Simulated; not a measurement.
# Atoms in LiMg

LiMg (space group P6̄m2, No. 187), a = 3.106 Å and c = 5.032 Å. The picture shows the structure after relaxing cell and atoms with PBEsol.

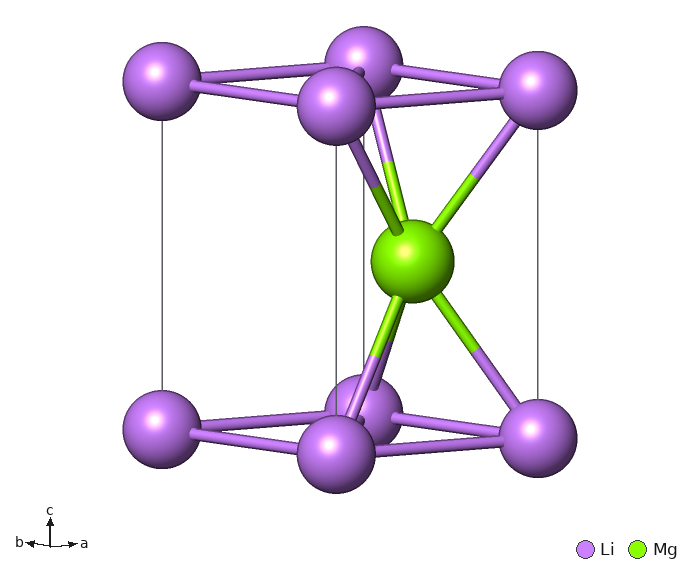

Around each Li lie six Mg and six Li, at the corners of an anticuboctahedron, 3.09–3.11 Å away. Around each Mg lie six Mg and six Li, at the corners of an anticuboctahedron, 3.09–3.11 Å away.

With 1 formula unit in a cell of 42.0 Å³ the density is 1.23 g/cm³. The structure is taken as given: this run doesn't tell whether it is the form that the compound takes at room conditions.

Cost of the run (cell relaxation, PBEsol, LiMg, 2 atoms, k-mesh 15×15×8, cutoff 420 eV): 4.4 s of wall time on 4 threads of Arm Neoverse V2, shared host.
